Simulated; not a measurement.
# CdF₂: vibrational heat capacity

CdF₂ (space group Fm3̄m, No. 225), with a = 5.298 Å. The phonons behind the curve were computed with LDA from displaced atoms in supercells that cover a 6 × 6 × 6 mesh of wavevectors (a plane-wave cutoff of 420 eV and 6 × 6 × 6 k-points for the unit cell), at the computed lattice constants.

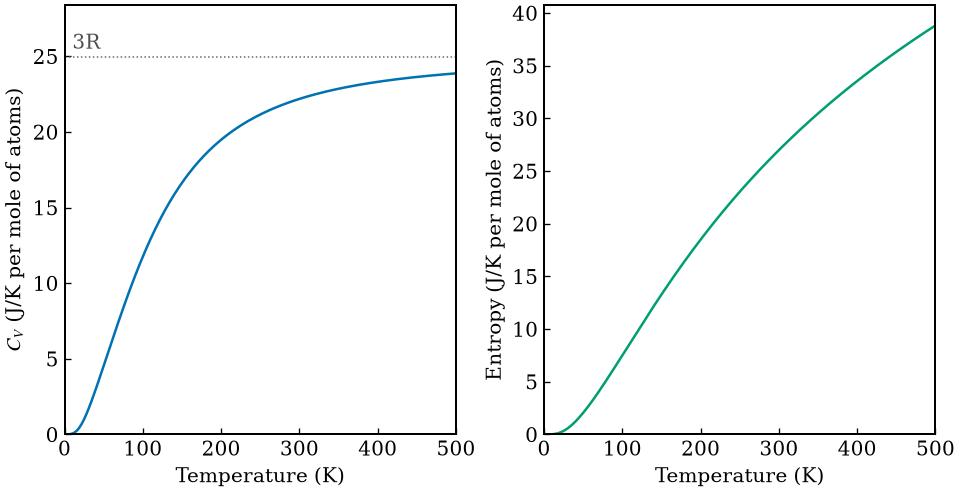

At 300 K the heat capacity is 22.2 J/K per mole of atoms, 89 % of the classical 3R = 24.9. Half of 3R is reached at 106 K and 90 % at 317 K. The highest phonon frequency is 413 cm⁻¹, which corresponds to 594 K: far below that temperature the stiffest modes are hardly excited. The vibrational entropy at 300 K is 27.0 J/K per mole of atoms. All of this is harmonic, at constant volume.

The run (finite-displacement phonons and thermal conductivity, LDA, CdF2, 3 atoms in the unit cell, k-mesh 6×6×6, cutoff 420 eV, q-mesh 6×6×6, third-order supercell 3×3×3, dense mesh 21×21×21) took 80 s on 1 × NVIDIA GB200 with 18 threads of Arm Neoverse V2, shared host.
